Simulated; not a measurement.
# FePt3: tests of the settings, part 4 of 4

Aim, for FePt3: test the SCF method.

DFT PBE, scalar-relativistic, plane waves, PAW. Earlier steps stand in the parts before.

## Step 6: SCF method set to davidson

The input, input.yaml:

```yaml
crystal:
  lattice:
    - [3.864, 0.0, 0.0]
    - [0.0, 3.864, 0.0]
    - [0.0, 0.0, 3.864]
  atoms:
    - { symbol: Fe, position: [0.0, 0.0, 0.0], spin: 3.6 }
    - { symbol: Pt, position: [0.0, 0.5, 0.5], spin: 0.42 }
    - { symbol: Pt, position: [0.5, 0.0, 0.5], spin: 0.42 }
    - { symbol: Pt, position: [0.5, 0.5, 0.0], spin: 0.42 }
basis:
  ecutwfc: 420
kpoints:
  mp_grid: { grid: [12, 12, 12] }
hamiltonian:
  xc: pbe
scf:
  occupations: { method: gaussian, width: 0.1 }
  eigensolver: { kind: davidson }
output:
  forces: true
  stress: true
  eigenvalues: true
  populations: true
magnetization:
  spin_polarized: true
```

The run is started by

```
> dft run input.yaml --threads 1 --pin off --max-ram 2560MiB --backend cpu --events-out ev --progress --plain --runs-dir out
```

Log:

```text
Warning: RAYON_NUM_THREADS=1 ignored (pool sized by the plan → 1); use --threads N
Engine: dft, x86_64-unknown-linux-gnu
Pseudopotentials: kind: paw
Pseudopotential: Fe, paw, valence charge 16, recommended cutoff 420 eV (normal), Fe.paw
Pseudopotential: Pt, paw, valence charge 18, recommended cutoff 420 eV (normal), Pt.paw
Functional definition: PBE
  parameter kappa = 0.804
  parameter beta = 0.06672455060314922
  exchange = pbe_x(kappa = kappa, mu = beta*pi^2/3)
  correlation = pbe_c(beta = beta)
Crystal: 4 atoms, lattice volume = 57.691 Å³
Basis set: ecut = 420 eV, 1141 PW (Γ), exchange–correlation on 54×54×54 points (8 copies of the dense FFT grid, shifted against one another)
Bands: 45, of which v1, the nominal top of the filled ones, is band 35 counted from 1 (34 counted from 0)
Symmetry: 48 space group operations
Space group: Pm-3m (ITA 221), of the structure as read, at distance tolerance 3.9e-5 Å
Magnetic group: BNS 221.92 (UNI 1594), of the structure as read, at distance tolerance 3.9e-5 Å
k-points: 84 of 1728
Non-local potential: Fe, projectors of the file, l = 0: 3, l = 1: 2, l = 2: 3, l = 3: 1
Non-local potential: Pt, projectors of the file, l = 0: 3, l = 1: 2, l = 2: 2, l = 3: 1
PAW form: soft (Blöchl's): semilocal exchange-correlation on the pseudo side does not see the compensation charge
PAW one-centre angular grid: Fe, 590 points (default); XC on 64 Gauss nodes
PAW one-centre angular grid: Pt, 590 points (default); XC on 64 Gauss nodes
Initial density: superposition of atomic densities (chi_scale 0.1, normalization cell)
Starting moments: Σ|m| = 4.86 μB on 4 of 4 sites
Initial wavefunctions: pseudopotential atomic-orbital guess
Functional: x = pbe(κ = 0.804, μ = 0.2195149727645171), c = pbe(β = 0.06672455060314922)
iter 1 solved again at ethr=5.55e-3 eV; its pass at ethr=1.00e-1 eV (dr2=3.89e0 eV) is discarded
SCF iter   1: F=—  HF=-42050.557968 eV  |F-HF|=—  |Δ(HF+E_count)|=         —  Δρ=4.50e-2 (↑3.71e-2 ↓4.50e-2)  dr2=3.91e0  dr2_m=3.76e-2  M=4.344 μB ∫|m|=4.390 μB  β_m=0.30  ethr=5.55e-3  ⟨swp⟩=2.5  Hψ=36069  notcnv=0
Mixer restart at iter 1: flushing history
preconditioner: auto → Kerker (q_TF=auto, 2.818 Å⁻¹)  [metal: Δε(μ)=0.003 eV  Ē_g=9.475 eV  σ=0.100 eV  W_gap=0.02  n_scr=26 (ndim 8)  ℏωp=30.1 eV  f_vac=0.000  D(μ)=4.78/eV (n_scr^D=56)]
spin=Collinear: Kerker preconditioning applied to the charge; magnetization (m = ρ↑ − ρ↓) channel mixes plain (no charge-response kernel on spin).
SCF iter   2: F=—  HF=-42050.270643 eV  |F-HF|=—  |Δ(HF+E_count)|=   2.87e-1  Δρ=3.28e-2 (↑2.62e-2 ↓3.28e-2)  dr2=2.14e0  dr2_m=1.94e-2  M=4.315 μB ∫|m|=4.381 μB  β_m=0.65  ethr=5.55e-3  ⟨swp⟩=2.0  Hψ=15120  notcnv=0
iter 3 solved again at ethr=1.02e-4 eV; its pass at ethr=3.05e-3 eV (dr2=7.16e-2 eV) is discarded
SCF iter   3: F=—  HF=-42050.256346 eV  |F-HF|=—  |Δ(HF+E_count)|=   1.43e-2  Δρ=8.89e-3 (↑8.89e-3 ↓7.24e-3)  dr2=7.22e-2  dr2_m=3.57e-3  M=4.325 μB ∫|m|=4.466 μB  β_m=0.67  ethr=1.02e-4  ⟨swp⟩=2.3  Hψ=33875  notcnv=0  defer=9
SCF iter   4: F=—  HF=-42050.256765 eV  |F-HF|=—  |Δ(HF+E_count)|=   4.19e-4  Δρ=4.51e-3 (↑4.51e-3 ↓3.85e-3)  dr2=4.51e-2  dr2_m=8.53e-4  M=4.313 μB ∫|m|=4.465 μB  β_m=0.66  ethr=1.02e-4  ⟨swp⟩=3.3  Hψ=18070  notcnv=0  defer=14
SCF iter   5: F=—  HF=-42050.254779 eV  |F-HF|=—  |Δ(HF+E_count)|=   1.99e-3  Δρ=5.94e-3 (↑1.40e-3 ↓5.94e-3)  dr2=1.59e-2  dr2_m=5.72e-3  M=4.376 μB ∫|m|=4.534 μB  β_m=0.83  ethr=6.44e-5  ⟨swp⟩=3.3  Hψ=15925  notcnv=0  defer=9
SCF iter   6: F=—  HF=-42050.261797 eV  |F-HF|=—  |Δ(HF+E_count)|=   7.02e-3  Δρ=2.55e-3 (↑7.73e-4 ↓2.55e-3)  dr2=5.25e-3  dr2_m=5.34e-4  M=4.382 μB ∫|m|=4.541 μB  β_m=0.92  ethr=2.27e-5  ⟨swp⟩=2.6  Hψ=14382  notcnv=0  defer=4
SCF iter   7: F=—  HF=-42050.262241 eV  |F-HF|=—  |Δ(HF+E_count)|=   4.44e-4  Δρ=4.08e-4 (↑2.29e-4 ↓4.08e-4)  dr2=1.64e-4  dr2_m=1.58e-5  M=4.376 μB ∫|m|=4.537 μB  β_m=0.96  ethr=7.50e-6  ⟨swp⟩=3.4  Hψ=14878  notcnv=0  defer=3
SCF iter   8: F=—  HF=-42050.262406 eV  |F-HF|=—  |Δ(HF+E_count)|=   1.64e-4  Δρ=3.22e-4 (↑6.64e-5 ↓3.22e-4)  dr2=8.45e-5  dr2_m=9.70e-6  M=4.373 μB ∫|m|=4.534 μB  β_m=0.98  ethr=2.34e-7  ⟨swp⟩=3.9  Hψ=18033  notcnv=0  defer=3
SCF iter   9: F=—  HF=-42050.262408 eV  |F-HF|=—  |Δ(HF+E_count)|=   2.42e-6  Δρ=1.12e-4 (↑2.50e-5 ↓1.12e-4)  dr2=1.07e-5  dr2_m=1.26e-6  M=4.374 μB ∫|m|=4.535 μB  β_m=0.99  ethr=1.21e-7  ⟨swp⟩=2.8  Hψ=13821  notcnv=0  defer=3
SCF iter  10: F=—  HF=-42050.262408 eV  |F-HF|=—  |Δ(HF+E_count)|=   4.67e-7  Δρ=1.66e-5 (↑6.46e-6 ↓1.66e-5)  dr2=1.06e-7  dr2_m=6.11e-8  M=4.374 μB ∫|m|=4.535 μB  β_m=0.99  ethr=1.53e-8  ⟨swp⟩=2.0  Hψ=28124  notcnv=0  defer=2
SCF iter  11: F=—  HF=-42050.262409 eV  |F-HF|=—  |Δ(HF+E_count)|=   1.96e-8  Δρ=4.26e-6 (↑4.26e-6 ↓2.74e-6)  dr2=2.38e-8  dr2_m=8.81e-10  M=4.374 μB ∫|m|=4.535 μB  β_m=1.00  ethr=1.51e-10  ⟨swp⟩=3.5  Hψ=16156  notcnv=0  defer=2
iter 12 closing phase opened: the close's accurate solve read dr2=1.00e-7 eV against 1.00e-7 eV; the close is withheld, and while its budget lasts the loop goes on, solving accurately
SCF iter  12: F=-42050.262408 eV  HF=-42050.262409 eV  |F-HF|=9.44e-8  |Δ(HF+E_count)|=   3.48e-9  Δρ=1.07e-5 (↑1.81e-6 ↓1.07e-5)  dr2=9.99e-8  dr2_m=1.35e-8  M=4.374 μB ∫|m|=4.535 μB  ethr=3.41e-11  ⟨swp⟩=3.2  Hψ=26537  notcnv=0  defer=1
SCF iter  13: F=—  HF=-42050.262409 eV  |F-HF|=—  |Δ(HF+E_count)|=  5.82e-11  Δρ=1.07e-5 (↑1.81e-6 ↓1.07e-5)  dr2=1.00e-7  dr2_m=1.35e-8  M=4.374 μB ∫|m|=4.535 μB  β_m=0.85  ethr=1.00e-12  ⟨swp⟩=1.0  Hψ=7560  notcnv=0
SCF iter  14: F=-42050.262408 eV  HF=-42050.262409 eV  |F-HF|=2.12e-8  |Δ(HF+E_count)|=   3.47e-9  Δρ=4.93e-6 (↑9.36e-7 ↓4.93e-6)  dr2=2.23e-8  dr2_m=2.76e-9  M=4.374 μB ∫|m|=4.535 μB  ethr=1.22e-12 (applied; sched 1.00e-12)  ⟨swp⟩=2.0  Hψ=12642  notcnv=0
SCF 1 converged in 14 iterations: F = -42050.262408 eV  dr2 = 2.23e-8
  Residual-converged pass: the last iteration was solved by the pass's rule, and is the pass (adopted: true)  max |occ|·‖R‖ = 6.7e-6 eV (tolerance 6.7e-6 eV)  dr2=2.23e-8  dr2_m=2.76e-9  dr2_onsite=4.54e-9
SCF converged after 14 iterations
Magnetization: 4.3741 μB (37.1871 up, 32.8129 down)
Absolute magnetization: 4.5354 μB (∫|ρ↑−ρ↓|, with the PAW one-centre terms)
Spin contamination: 0.0988 ħ² per cell (⟨S²⟩ above its minimum at these occupations)
Per-site moments (μB) at R_I (Å): [(3.269053942582806, 1.127057498533238), (0.38389254752428104, 1.127057498533238), (0.38389254752428115, 1.127057498533238), (0.3838925475242816, 1.127057498533238)]
Free energy (F): -42050.262408 eV
Harris-Foulkes:  -42050.262409 eV  (|F-HF|=2.12e-8)
Internal energy: -42050.242678 eV  (E = F + TS)
E sigma→0 (E₀):  -42050.252543 eV
Entropy (-TS):   -0.019731 eV (-4.933 meV/atom)
Fermi energy:    22.307423 eV
--- Per-component energies (eV) ---
  E_band       = -622.942812
  E_kinetic    = 2260.405880
  E_local      = -6564.657174  (includes V_loc(G=0)·N_el)
  E_nonlocal   = 822.198918
  E_hartree    = 2543.943761
  E_xc         = -903.824587
  E_vxc        = -1061.122361  (∫ρ·V_xc dr)
  E_paw        = -29730.518518  (= ΣΔE_a)
  E_vpaw       = -1167.654472  (= ΣTr[D̂ρ^β])
  E_aug_tail   = 0.001453  (compensation charges beyond the density's cutoff)
  E_ewald      = -10477.792411
  E_smearing   = -0.019731  (= −TS)
  E_closure    = -0.000000  (closes the sum)
  Σ components = -42050.262408   (vs F -42050.262408, Δ=0.00e0)
--- Forces (eV/Å), atoms counted from 1 ---
  atom   1  Fe     0.00000000     0.00000000     0.00000000
  atom   2  Pt     0.00000000     0.00000000     0.00000000
  atom   3  Pt     0.00000000    -0.00000000     0.00000000
  atom   4  Pt    -0.00000000     0.00000000     0.00000000
  max |Σ_I F_I| component: 7.23e-29 eV/Å
--- Stress (GPa, compression-positive) ---
        9.202364       0.000000       0.000000
        0.000000       9.202364       0.000000
       -0.000000       0.000000       9.202364
  P = ⅓ Tr σ = 9.2024 GPa (92.024 kbar)
--- Band table (eV; the first three rows and the last of 168) ---
  k-point 0 ↑: bands = ["-76.4676", "-76.4262", "-76.4262", "-67.3432", "-33.3774", "-33.3774", "-33.3774", "-30.8980", "-30.8980", "-30.8980", "-30.6537", "-30.6537", "-30.6537", "-30.5272", "-30.5272", "-30.5272", "12.0870", "14.8349", "15.4642", "15.4642", "15.6884", "15.6884", "15.6884", "18.3848", "18.3848", "18.3848", "19.8216", "19.8216", "21.2593", "21.2593", "21.2593", "21.4198", "21.4198", "22.2277", "22.7233", "22.7233", "22.7233", "23.8213", "23.8213", "23.8213", "30.6969", "30.6969", "31.9425", "33.0839", "33.0839"]
  k-point 1 ↑: bands = ["-76.4669", "-76.4268", "-76.4262", "-67.3432", "-33.3772", "-33.3772", "-33.3772", "-30.8946", "-30.8946", "-30.8923", "-30.6547", "-30.6547", "-30.6540", "-30.5340", "-30.5299", "-30.5299", "12.1797", "14.8959", "15.4936", "15.5352", "15.7225", "15.7427", "15.7427", "18.3349", "18.4229", "18.4229", "19.7766", "19.8342", "21.0473", "21.0473", "21.2546", "21.3203", "21.3998", "22.1433", "22.2986", "22.2986", "22.7235", "23.3766", "24.4096", "24.4096", "30.6537", "30.7875", "32.1285", "33.1504", "33.1504"]
  k-point 2 ↑: bands = ["-76.4651", "-76.4286", "-76.4262", "-67.3432", "-33.3769", "-33.3769", "-33.3767", "-30.8848", "-30.8848", "-30.8752", "-30.6577", "-30.6577", "-30.6547", "-30.5540", "-30.5374", "-30.5374", "12.4530", "15.0699", "15.5736", "15.7411", "15.8228", "15.9050", "15.9050", "18.1917", "18.5369", "18.5369", "19.6478", "19.8699", "20.4754", "20.4754", "21.0334", "21.2423", "21.3330", "21.7397", "21.7397", "21.9078", "22.3490", "22.7242", "25.4185", "25.4185", "30.4897", "30.5327", "33.1228", "33.1228", "33.2332"]
  k-point 83 ↓: bands = ["-76.2088", "-76.2088", "-76.2088", "-63.6110", "-30.7655", "-30.5810", "-30.5810", "-30.5810", "-30.2870", "-30.2870", "-30.2401", "-30.2401", "-30.2401", "-29.7050", "-29.7050", "-29.7050", "15.3203", "15.3434", "15.3434", "15.3434", "18.3507", "18.3507", "18.3507", "19.2429", "19.2429", "19.2429", "20.0048", "20.0048", "21.5615", "21.5615", "21.5615", "21.7645", "22.5616", "22.5616", "22.5616", "23.1239", "23.1239", "23.1239", "23.3679", "23.3679", "28.0324", "28.0324", "28.0324", "29.8727", "37.0171"]
--- Löwdin populations: 4 sites ---
  site symbol       q [e]    m [muB]
     0     Fe     15.4282     3.2237
     1     Pt     17.9593     0.4096
     2     Pt     17.9593     0.4096
     3     Pt     17.9593     0.4096
  spilling = 0.009914 (of n_electrons = 70.000000)
```

Run time: 51 s. Hardware: 1 thread of Intel Xeon at 2.70GHz, shared host; peak memory 0.55 GiB.

This run gives -10512.5631 eV/atom at zero smearing, pressure 9.20 GPa and no gap on the mesh. Site moments in spheres: Fe +3.27, Pt +0.38 (×3) μB; cell moment 4.37 μB.

## Step 7: The sweep of the SCF method side by side

Broyden and MSR1 are mixers and start from plain atomic densities here; direct minimisation and the Davidson eigensolver start from the program's default start, so the two pairs are not like for like.

```csv
SCF method,converged,SCF cycles,energy above the lowest (meV/atom),CPU time
broyden,yes,24,0.00,52 s
msr1,yes,21,0.00,39 s
direct-min,yes,13,0.00,2.6 min
davidson,yes,14,0.00,51 s
```

Times: CPU seconds on a shared machine, a rough guide.

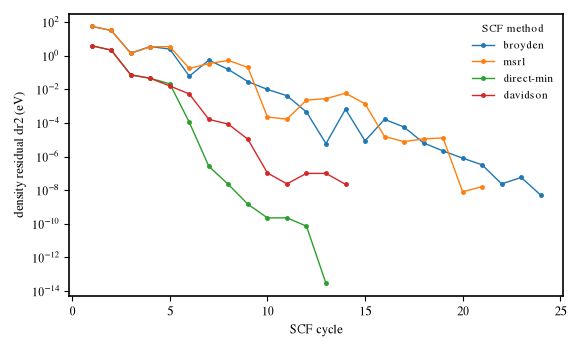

Density residual by cycle (the first 60 at most).

## Step 8: What came out

What follows sums up all 4 parts.

| quantity | value |
| --- | --- |
| fewest cycles, SCF method | 13 with direct-min |

Cycles by SCF method: 13 for direct-min, up to 24 for broyden. Cycles differ in cost: the least time, 39 s, goes to msr1, and the two pairs had different starts. The converged energies agree, as they must where the state is the same. The listed cell is far from this method's equilibrium (9.2 GPa, forces up to 0.00 eV/Å), so its values are not those of the relaxed crystal. Spin-orbit coupling is left out for Pt.
